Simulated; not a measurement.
## Geometry relaxation of C₃₃H₃O (part 1 of 4)

- system: C₃₃H₃O (slab, 37 atoms in the cell)
- method: DFT PBE+D3(BJ), scalar-relativistic, plane waves, PAW, spin-polarised

The structure derives from an entry of the Crystallography Open Database. The input holds or restrains some coordinates. Forces given for the steps count only the free coordinates. It belongs to a series of runs on one base structure; here: OCH3 put at a hollow C-C site. Figures and captions count atoms from 1; the log counts them from 0 in places.

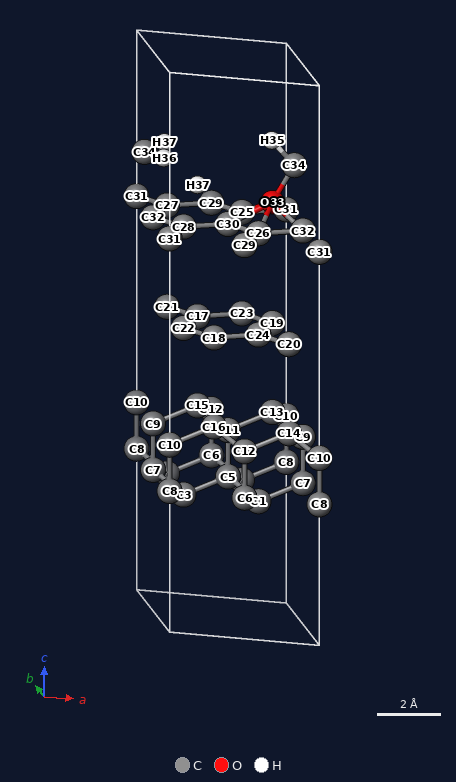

*The structure as given in the input (ball-and-stick view of the cell of the calculation, with the vacuum cut short, seen slightly off an axis; atoms are numbered from 1 in the order of the input). An atom can appear more than once, as a periodic image.*

## Summary

```csv
quantity,value
outcome,converged under the restraints of the input
electrons treated,141
free energy,−8881.4680 eV
"work function, top face",5.28 eV
"work function, bottom face",5.59 eV
Fermi energy,0.531 eV
gap on the k-point mesh,none (metallic)
net moment of the cell,0.88 μB
integrated absolute moment,6.49 μB
final volume,607.55 Å³
work function (upper face),5.28 eV
"largest force (length of the vector) at the end, held atoms and coordinates included",5.978 eV/Å
hardware,"4 threads of Intel Xeon @ 2.50GHz (Skylake/Cascade Lake), 189 GiB of memory available, shared host"
wall time,1.5 h (CPU time 5.7 h)
peak memory,3.2 GiB
```

The electronic state found may not be the lowest one. Notes on the run: a screening estimate came out negative during mixing.

## Input file
```yaml
crystal:
  lattice:
    - [5.0301999808, 0.0, 0.0]
    - [-2.5150999904, 4.3562809695, 0.0]
    - [0.0, 0.0, 27.7256577996]
  atoms:
    - { symbol: C, position: [0.6666666667, 0.3333333333, 0.306575233] }
    - { symbol: C, position: [0.6666666667, 0.8333333333, 0.306575233] }
    - { symbol: C, position: [0.1666666667, 0.3333333333, 0.306575233] }
    - { symbol: C, position: [0.1666666667, 0.8333333333, 0.306575233] }
    - { symbol: C, position: [0.5, 0.5, 0.3250921114] }
    - { symbol: C, position: [0.5, 0.0, 0.3250921114] }
    - { symbol: C, position: [0.0, 0.5, 0.3250921114] }
    - { symbol: C, position: [0.0, 0.0, 0.3250921114] }
    - { symbol: C, position: [0.0, 0.5, 0.3806427469] }
    - { symbol: C, position: [0.0, 0.0, 0.3806427469] }
    - { symbol: C, position: [0.5, 0.5, 0.3806427469] }
    - { symbol: C, position: [0.5, 0.0, 0.3806427469] }
    - { symbol: C, position: [0.8333333333, 0.6666666667, 0.3991596253] }
    - { symbol: C, position: [0.8333333333, 0.1666666667, 0.3991596253] }
    - { symbol: C, position: [0.3333333333, 0.6666666667, 0.3991596253] }
    - { symbol: C, position: [0.3333333333, 0.1666666667, 0.3991596253] }
    - { symbol: C, position: [0.3333333333, 0.6666666667, 0.5059274073] }
    - { symbol: C, position: [0.3333333333, 0.1666666667, 0.5059274073] }
    - { symbol: C, position: [0.8333333333, 0.6666666667, 0.5059274073] }
    - { symbol: C, position: [0.8333333333, 0.1666666667, 0.5059274073] }
    - { symbol: C, position: [0.1666666667, 0.8333333333, 0.5062815434] }
    - { symbol: C, position: [0.1666666667, 0.3333333333, 0.5062815434] }
    - { symbol: C, position: [0.6666666667, 0.8333333333, 0.5062815434] }
    - { symbol: C, position: [0.6666666667, 0.3333333333, 0.5062815434] }
    - { symbol: C, position: [0.6666666667, 0.8333333333, 0.6277535928] }
    - { symbol: C, position: [0.6666666667, 0.3333333333, 0.6277535928] }
    - { symbol: C, position: [0.1666666667, 0.8333333333, 0.6277535928] }
    - { symbol: C, position: [0.1666666667, 0.3333333333, 0.6277535928] }
    - { symbol: C, position: [0.5, 0.0, 0.6277899061] }
    - { symbol: C, position: [0.5, 0.5, 0.6277899061] }
    - { symbol: C, position: [0.0, 0.0, 0.6277899061] }
    - { symbol: C, position: [0.0, 0.5, 0.6277899061] }
    - { symbol: O, position: [0.8333333333, 0.6666666667, 0.6508732178], spin: 1.0 }
    - { symbol: C, position: [0.9897979539, 0.713205492, 0.6952364574] }
    - { symbol: H, position: [0.829411236, 0.6644610142, 0.7248679829] }
    - { symbol: H, position: [1.0839115586, 0.5597880644, 0.6972552481] }
    - { symbol: H, position: [1.1753732009, 0.9508526152, 0.6974125047] }
basis:
  ecutwfc: 420
kpoints:
  mp_grid: { grid: [6, 6, 1] }
hamiltonian:
  xc: pbe
  dispersion: d3bj
scf:
  occupations: { method: gaussian, width: 0.05 }
output:
  forces: true
  eigenvalues: true
  populations: true
magnetization:
  spin_polarized: true
relax:
  adjacent_minimum: "off"
  f_tol: 0.03
  max_steps: 70
  constraints: [{ sites: [0, 1, 2, 3, 4, 5, 6, 7, 8, 9, 10, 11, 12, 13, 14, 15] }]
efield:
  axis: 3
  dipole_correction: true
  ramp_width: 0.04
```

Launch command:
```bash
dft run input.yaml --threads 4 --pin off --max-ram 10240MiB --backend cpu --events-out ev --progress --plain --runs-dir out
```

## Output
```
Engine: dft, x86_64-unknown-linux-gnu
Pseudopotentials: kind: paw
Pseudopotential: C, paw, valence charge 4, recommended cutoff 420 eV (normal), C.paw
Pseudopotential: O, paw, valence charge 6, recommended cutoff 420 eV (normal), O.paw
Pseudopotential: H, paw, valence charge 1, recommended cutoff 420 eV (normal), H.paw
Functional definition: PBE
  parameter kappa = 0.804
  parameter beta = 0.06672455060314922
  exchange = pbe_x(kappa = kappa, mu = beta*pi^2/3)
  correlation = pbe_c(beta = beta)
Crystal: 37 atoms, lattice volume = 607.551 Å³
Basis set: ecut = 420 eV, 11955 PW (Γ), exchange–correlation on 72×72×384 points (8 copies of the dense FFT grid, shifted against one another)
Bands: 108, of which v1, the nominal top of the filled ones, is band 71 counted from 1 (70 counted from 0)
Symmetry: 1 space group operations
k-points: 20 of 36 (time reversal used)
Non-local potential: C, projectors of the file, l = 0: 2, l = 1: 2, l = 2: 1
Non-local potential: O, projectors of the file, l = 0: 2, l = 1: 2, l = 2: 1
Non-local potential: H, projectors of the file, l = 0: 2, l = 1: 1
PAW form: soft (Blöchl's): semilocal exchange-correlation on the pseudo side does not see the compensation charge
PAW one-centre angular grid: C, 110 points (default); XC on 64 Gauss nodes
PAW one-centre angular grid: O, 110 points (default); XC on 64 Gauss nodes
PAW one-centre angular grid: H, 110 points (default); XC on 64 Gauss nodes
Starting moments: Σ|m| = 1 μB on 1 of 37 sites
Initial wavefunctions: pseudopotential atomic-orbital guess
Functional: x = pbe(κ = 0.804, μ = 0.2195149727645171), c = pbe(β = 0.06672455060314922)
SCF iter   1: F=—  HF=-8876.582249 eV  |F-HF|=—  |Δ(HF+E_count)|=         —  Δρ=4.32e-2 (↑4.32e-2 ↓4.27e-2)  dr2=6.78e1  dr2_m=5.48e-1  M=0.056 μB ∫|m|=0.311 μB  β_m=0.30  ethr=3.10e-3  p=0.000 e·Å  D=1.06e-7 V/Å  ΔV_dip=-0.00 eV  dr2_dipole=1.94e1  V_vac-E_F(+/−)=7.96/7.96 eV  ⟨swp⟩=7.1  Hψ=22644  notcnv=0  defer=595
efield: sawtooth ramp at fractional position 0.9957 (placed from the atoms, in the widest stretch of the axis that holds none; the zero of the levels goes with the place), width 0.0400; the density the first Hamiltonian is built on has a dipole p = 0.000 e·Å; the dipole correction subtracts the counter field D = 1.06e-7 V/Å, which shifts the + side's vacuum level by -0.00 eV against the − side's; the planar-averaged density in the ramp window peaks in size at 3.9e-7 e/Å³
preconditioner: auto → LDOS  [metal: Δε(μ)=0.030 eV  Ē_g=15.434 eV  σ=0.050 eV  W_gap=0.33  n_scr=96 (ndim 8)  ℏωp=17.8 eV  f_vac=0.504  D(μ)=17.14/eV (n_scr^D=108)]
spin=Collinear: LDOS preconditioning applied to the charge; magnetization (m = ρ↑ − ρ↓) channel mixes plain (no charge-response kernel on spin).
SCF iter   2: F=—  HF=-8868.213134 eV  |F-HF|=—  |Δ(HF+E_count)|=    8.37e0  Δρ=2.92e-2 (↑2.92e-2 ↓2.81e-2)  dr2=3.61e1  dr2_m=3.28e-1  M=0.044 μB ∫|m|=0.242 μB  β_m=0.30  ethr=3.10e-3  p=0.326 e·Å  D=9.72e-2 V/Å  ΔV_dip=-2.70 eV  dr2_dipole=1.13e1  V_vac-E_F(+/−)=4.86/7.55 eV  ⟨swp⟩=2.1  Hψ=8026  notcnv=0  defer=1212  κ⁻¹=1.0e0(r=1)
SCF iter   3: F=—  HF=-8863.676603 eV  |F-HF|=—  |Δ(HF+E_count)|=    4.54e0  Δρ=1.33e-2 (↑1.33e-2 ↓8.46e-3)  dr2=1.09e1  dr2_m=1.85e-1  M=0.050 μB ∫|m|=0.209 μB  β_m=0.30  ethr=3.10e-3  p=0.850 e·Å  D=2.53e-1 V/Å  ΔV_dip=-7.02 eV  dr2_dipole=9.11e0  V_vac-E_F(+/−)=-0.01/7.01 eV  ⟨swp⟩=9.2  Hψ=13189  notcnv=0  defer=1180  κ⁻¹=1.6e-2(r=2)
SCF iter   4: F=—  HF=-8862.789608 eV  |F-HF|=—  |Δ(HF+E_count)|=   8.87e-1  Δρ=8.29e-3 (↑8.29e-3 ↓5.87e-3)  dr2=1.19e0  dr2_m=1.02e-1  M=0.086 μB ∫|m|=0.188 μB  β_m=0.30  ethr=3.10e-3  p=0.698 e·Å  D=2.08e-1 V/Å  ΔV_dip=-5.76 eV  dr2_dipole=6.21e-1  V_vac-E_F(+/−)=0.79/6.55 eV  ⟨swp⟩=3.5  Hψ=6123  notcnv=0  defer=1191  κ⁻¹=1.4e-2(r=3)
SCF iter   5: F=—  HF=-8862.795712 eV  |F-HF|=—  |Δ(HF+E_count)|=   6.10e-3  Δρ=6.38e-3 (↑6.38e-3 ↓4.40e-3)  dr2=6.57e-1  dr2_m=6.32e-2  M=0.054 μB ∫|m|=0.160 μB  β_m=0.30  ethr=8.45e-4  p=0.729 e·Å  D=2.17e-1 V/Å  ΔV_dip=-6.02 eV  dr2_dipole=3.55e-1  V_vac-E_F(+/−)=0.32/6.34 eV  ⟨swp⟩=2.8  Hψ=3882  notcnv=0  defer=1192  κ⁻¹=8.2e-4(r=4)
SCF iter   6: F=—  HF=-8862.868908 eV  |F-HF|=—  |Δ(HF+E_count)|=   7.32e-2  Δρ=3.47e-3 (↑3.47e-3 ↓2.51e-3)  dr2=2.13e0  dr2_m=3.71e-2  M=0.078 μB ∫|m|=0.146 μB  β_m=0.30  ethr=4.66e-4  p=0.796 e·Å  D=2.37e-1 V/Å  ΔV_dip=-6.57 eV  dr2_dipole=2.64e0  V_vac-E_F(+/−)=-0.67/5.90 eV  ⟨swp⟩=4.5  Hψ=5823  notcnv=0  defer=1197  κ⁻¹=3.6e-4(r=5)
SCF iter   7: F=—  HF=-8862.873876 eV  |F-HF|=—  |Δ(HF+E_count)|=   4.97e-3  Δρ=2.93e-3 (↑2.93e-3 ↓2.11e-3)  dr2=1.90e0  dr2_m=2.33e-2  M=0.066 μB ∫|m|=0.131 μB  β_m=0.30  ethr=4.66e-4  p=0.788 e·Å  D=2.35e-1 V/Å  ΔV_dip=-6.51 eV  dr2_dipole=2.28e0  V_vac-E_F(+/−)=-0.62/5.89 eV  ⟨swp⟩=2.4  Hψ=4253  notcnv=0  defer=1181  κ⁻¹=1.9e-5(r=6)
SCF iter   8: F=—  HF=-8862.878903 eV  |F-HF|=—  |Δ(HF+E_count)|=   5.03e-3  Δρ=2.58e-3 (↑2.58e-3 ↓1.85e-3)  dr2=2.04e0  dr2_m=1.47e-2  M=0.054 μB ∫|m|=0.116 μB  β_m=0.49  ethr=4.66e-4  p=0.791 e·Å  D=2.36e-1 V/Å  ΔV_dip=-6.53 eV  dr2_dipole=2.48e0  V_vac-E_F(+/−)=-0.63/5.90 eV  ⟨swp⟩=1.6  Hψ=3212  notcnv=0  defer=1181
Mixer restart at iter 8: flushing history
spin-set hold released at iteration 8 (site moments contracting): the magnetisation degrees of freedom join the quasi-Newton model from the next iteration; the mixer history was flushed
SCF iter   9: F=—  HF=-8862.869576 eV  |F-HF|=—  |Δ(HF+E_count)|=   9.33e-3  Δρ=1.81e-3 (↑1.81e-3 ↓1.24e-3)  dr2=9.68e-1  dr2_m=6.08e-3  M=0.054 μB ∫|m|=0.117 μB  β_m=0.64  ethr=4.66e-4  p=0.786 e·Å  D=2.34e-1 V/Å  ΔV_dip=-6.49 eV  dr2_dipole=1.18e0  V_vac-E_F(+/−)=-0.61/5.88 eV  ⟨swp⟩=1.9  Hψ=3233  notcnv=0  defer=1181
density mixer auto → msr1: a metal under ldos (density of states about μ 0.92 of a free-electron gas's, 96 screened modes)
SCF iter  10: F=—  HF=-8862.857330 eV  |F-HF|=—  |Δ(HF+E_count)|=   1.22e-2  Δρ=6.37e-4 (↑4.97e-4 ↓6.37e-4)  dr2=2.49e-1  dr2_m=4.08e-4  M=0.016 μB ∫|m|=0.136 μB  β_m=0.82  ethr=4.66e-4  p=0.768 e·Å  D=2.29e-1 V/Å  ΔV_dip=-6.34 eV  dr2_dipole=2.40e-1  V_vac-E_F(+/−)=-0.54/5.80 eV  ⟨swp⟩=3.0  Hψ=4111  notcnv=0  defer=1173
SCF iter  11: F=—  HF=-8862.845243 eV  |F-HF|=—  |Δ(HF+E_count)|=   1.21e-2  Δρ=6.57e-4 (↑5.30e-4 ↓6.57e-4)  dr2=8.41e-2  dr2_m=1.40e-3  M=0.006 μB ∫|m|=0.232 μB  β_m=0.91  ethr=1.77e-4  p=0.750 e·Å  D=2.23e-1 V/Å  ΔV_dip=-6.19 eV  dr2_dipole=7.20e-2  V_vac-E_F(+/−)=-0.45/5.73 eV  ⟨swp⟩=3.6  Hψ=4109  notcnv=0  defer=1167
SCF iter  12: F=—  HF=-8862.849217 eV  |F-HF|=—  |Δ(HF+E_count)|=   3.97e-3  Δρ=1.58e-3 (↑1.58e-3 ↓1.54e-3)  dr2=4.92e-2  dr2_m=1.33e-2  M=-0.033 μB ∫|m|=0.714 μB  β_m=0.57  ethr=5.97e-5  p=0.729 e·Å  D=2.17e-1 V/Å  ΔV_dip=-6.02 eV  dr2_dipole=6.04e-2  V_vac-E_F(+/−)=-0.32/5.69 eV  ⟨swp⟩=4.1  Hψ=4254  notcnv=0  defer=1166
SCF iter  13: F=—  HF=-8862.868234 eV  |F-HF|=—  |Δ(HF+E_count)|=   1.90e-2  Δρ=2.42e-3 (↑2.30e-3 ↓2.42e-3)  dr2=4.55e-2  dr2_m=3.09e-2  M=-0.051 μB ∫|m|=1.194 μB  β_m=0.24  ethr=3.49e-5  p=0.707 e·Å  D=2.10e-1 V/Å  ΔV_dip=-5.83 eV  dr2_dipole=5.37e-2  V_vac-E_F(+/−)=-0.14/5.69 eV  ⟨swp⟩=3.0  Hψ=4631  notcnv=0  defer=1176
SCF iter  14: F=-8862.847629 eV  HF=-8862.914887 eV  |F-HF|=6.73e-2  |Δ(HF+E_count)|=   4.67e-2  Δρ=3.39e-3 (↑3.39e-3 ↓2.79e-3)  dr2=5.00e-2  dr2_m=5.31e-2  M=-0.057 μB ∫|m|=1.811 μB  β_m=0.32  ethr=3.23e-5  p=0.674 e·Å  D=2.01e-1 V/Å  ΔV_dip=-5.57 eV  dr2_dipole=7.73e-2  V_vac-E_F(+/−)=0.14/5.70 eV  ⟨swp⟩=4.0  Hψ=6129  notcnv=0  defer=1162
SCF iter  15: F=-8863.057946 eV  HF=-8863.045483 eV  |F-HF|=1.25e-2  |Δ(HF+E_count)|=   1.31e-1  Δρ=3.91e-3 (↑3.91e-3 ↓3.61e-3)  dr2=3.00e-2  dr2_m=7.84e-2  M=-0.064 μB ∫|m|=2.857 μB  β_m=0.44  ethr=3.23e-5  p=0.614 e·Å  D=1.83e-1 V/Å  ΔV_dip=-5.07 eV  dr2_dipole=4.52e-2  V_vac-E_F(+/−)=0.60/5.67 eV  ⟨swp⟩=3.8  Hψ=7276  notcnv=0  defer=1172
SCF iter  16: F=-8863.312674 eV  HF=-8863.325170 eV  |F-HF|=1.25e-2  |Δ(HF+E_count)|=   2.80e-1  Δρ=3.04e-3 (↑3.04e-3 ↓2.55e-3)  dr2=3.51e-2  dr2_m=4.21e-2  M=-0.071 μB ∫|m|=4.389 μB  β_m=0.92  ethr=2.12e-5  p=0.518 e·Å  D=1.54e-1 V/Å  ΔV_dip=-4.27 eV  dr2_dipole=2.87e-2  V_vac-E_F(+/−)=1.31/5.58 eV  ⟨swp⟩=4.1  Hψ=8901  notcnv=0  defer=1185
SCF iter  17: F=-8863.017364 eV  HF=-8863.011189 eV  |F-HF|=6.17e-3  |Δ(HF+E_count)|=   3.14e-1  Δρ=3.73e-3 (↑3.73e-3 ↓3.64e-3)  dr2=4.07e-2  dr2_m=7.47e-2  M=-0.061 μB ∫|m|=2.611 μB  β_m=0.64  ethr=2.12e-5  p=0.637 e·Å  D=1.90e-1 V/Å  ΔV_dip=-5.26 eV  dr2_dipole=3.66e-2  V_vac-E_F(+/−)=0.31/5.57 eV  ⟨swp⟩=4.0  Hψ=9204  notcnv=0  defer=1218  recentre
SCF iter  18: F=-8863.296746 eV  HF=-8863.261615 eV  |F-HF|=3.51e-2  |Δ(HF+E_count)|=   2.50e-1  Δρ=4.32e-3 (↑4.32e-3 ↓4.03e-3)  dr2=8.15e-2  dr2_m=9.00e-2  M=-0.075 μB ∫|m|=6.359 μB  β_m=0.60  ethr=2.12e-5  p=0.426 e·Å  D=1.27e-1 V/Å  ΔV_dip=-3.52 eV  dr2_dipole=2.21e-4  V_vac-E_F(+/−)=1.59/5.11 eV  ⟨swp⟩=5.0  Hψ=11831  notcnv=0  defer=1205
SCF iter  19: F=-8863.413286 eV  HF=-8863.414984 eV  |F-HF|=1.70e-3  |Δ(HF+E_count)|=   1.53e-1  Δρ=1.71e-3 (↑1.18e-3 ↓1.71e-3)  dr2=1.59e-2  dr2_m=1.12e-2  M=-0.060 μB ∫|m|=5.821 μB  β_m=0.49  ethr=2.12e-5  p=0.418 e·Å  D=1.25e-1 V/Å  ΔV_dip=-3.45 eV  dr2_dipole=6.90e-4  V_vac-E_F(+/−)=1.67/5.12 eV  ⟨swp⟩=3.2  Hψ=8883  notcnv=0  defer=1201
SCF iter  20: F=-8863.430475 eV  HF=-8863.427365 eV  |F-HF|=3.11e-3  |Δ(HF+E_count)|=   1.24e-2  Δρ=1.09e-3 (↑8.91e-4 ↓1.09e-3)  dr2=2.39e-3  dr2_m=5.38e-3  M=-0.071 μB ∫|m|=5.720 μB  β_m=0.74  ethr=1.13e-5  p=0.426 e·Å  D=1.27e-1 V/Å  ΔV_dip=-3.51 eV  dr2_dipole=1.35e-3  V_vac-E_F(+/−)=1.64/5.16 eV  ⟨swp⟩=2.1  Hψ=5612  notcnv=0  defer=1201
SCF iter  21: F=-8863.435359 eV  HF=-8863.433622 eV  |F-HF|=1.74e-3  |Δ(HF+E_count)|=   6.26e-3  Δρ=7.21e-4 (↑6.63e-4 ↓7.21e-4)  dr2=1.18e-3  dr2_m=2.59e-3  M=-0.069 μB ∫|m|=5.656 μB  β_m=0.77  ethr=1.69e-6  p=0.423 e·Å  D=1.26e-1 V/Å  ΔV_dip=-3.49 eV  dr2_dipole=3.65e-4  V_vac-E_F(+/−)=1.65/5.15 eV  ⟨swp⟩=2.0  Hψ=6330  notcnv=0  defer=1200
SCF iter  22: F=-8863.436403 eV  HF=-8863.437254 eV  |F-HF|=8.51e-4  |Δ(HF+E_count)|=   3.63e-3  Δρ=5.24e-4 (↑3.50e-4 ↓5.24e-4)  dr2=1.61e-3  dr2_m=1.03e-3  M=-0.067 μB ∫|m|=5.595 μB  β_m=0.62  ethr=8.35e-7  p=0.422 e·Å  D=1.26e-1 V/Å  ΔV_dip=-3.49 eV  dr2_dipole=5.67e-4  V_vac-E_F(+/−)=1.67/5.16 eV  ⟨swp⟩=2.4  Hψ=6074  notcnv=0  defer=1200
SCF iter  23: F=-8863.438540 eV  HF=-8863.439568 eV  |F-HF|=1.03e-3  |Δ(HF+E_count)|=   2.31e-3  Δρ=1.21e-4 (↑6.16e-5 ↓1.21e-4)  dr2=8.72e-4  dr2_m=2.36e-5  M=-0.064 μB ∫|m|=5.470 μB  β_m=0.47  ethr=8.35e-7  p=0.418 e·Å  D=1.24e-1 V/Å  ΔV_dip=-3.45 eV  dr2_dipole=2.23e-4  V_vac-E_F(+/−)=1.67/5.12 eV  ⟨swp⟩=3.0  Hψ=7324  notcnv=0  defer=1200
SCF iter  24: F=-8863.439498 eV  HF=-8863.439539 eV  |F-HF|=4.08e-5  |Δ(HF+E_count)|=   2.89e-5  Δρ=2.75e-5 (↑2.75e-5 ↓1.77e-5)  dr2=4.09e-5  dr2_m=1.48e-6  M=-0.065 μB ∫|m|=5.485 μB  β_m=0.55  ethr=6.18e-7  p=0.419 e·Å  D=1.25e-1 V/Å  ΔV_dip=-3.46 eV  dr2_dipole=7.58e-6  V_vac-E_F(+/−)=1.67/5.13 eV  ⟨swp⟩=2.0  Hψ=3857  notcnv=0  defer=1200
SCF iter  25: F=-8863.439538 eV  HF=-8863.439540 eV  |F-HF|=1.26e-6  |Δ(HF+E_count)|=   5.71e-7  Δρ=1.19e-5 (↑1.19e-5 ↓1.10e-5)  dr2=4.34e-6  dr2_m=2.95e-7  M=-0.065 μB ∫|m|=5.482 μB  ethr=1.60e-8  p=0.419 e·Å  D=1.25e-1 V/Å  ΔV_dip=-3.46 eV  dr2_dipole=2.98e-7  V_vac-E_F(+/−)=1.68/5.14 eV  ⟨swp⟩=36.0  Hψ=47024  notcnv=0
at 3 of the mixer's solves, the last at iteration 15, it left a direction of its history that read negative out of its fit and stepped the other way along it
SCF 1 converged in 25 iterations: F = -8863.439538 eV  dr2 = 4.34e-6
  greatest PAW one-centre occupation: 0.932 electrons in one spin orbital (limit 2), on the O atom at site 32 (counted from 0), in its partial waves of l = 0
relax step   1: F+E_penalty+E_count = -8863.43953836 eV  Δ(F+E_penalty+E_count) = +0.000e0 eV  max|allowed force component| = 2.110e1 eV/Å  Δτ_max = 0.0000 Å  (25 SCF iters, dr2 threshold 2.25e-5 eV, accepted)
Initial density: handed on by an earlier stage of this run
Starting moments: Σ|m| = 1 μB on 1 of 37 sites; this step starts from the density that it was given
Initial wavefunctions: those handed on with the density
iter 1 solved again at ethr=2.02e-3 eV; its pass at ethr=3.10e-3 eV (dr2=2.85e0 eV) is discarded
```
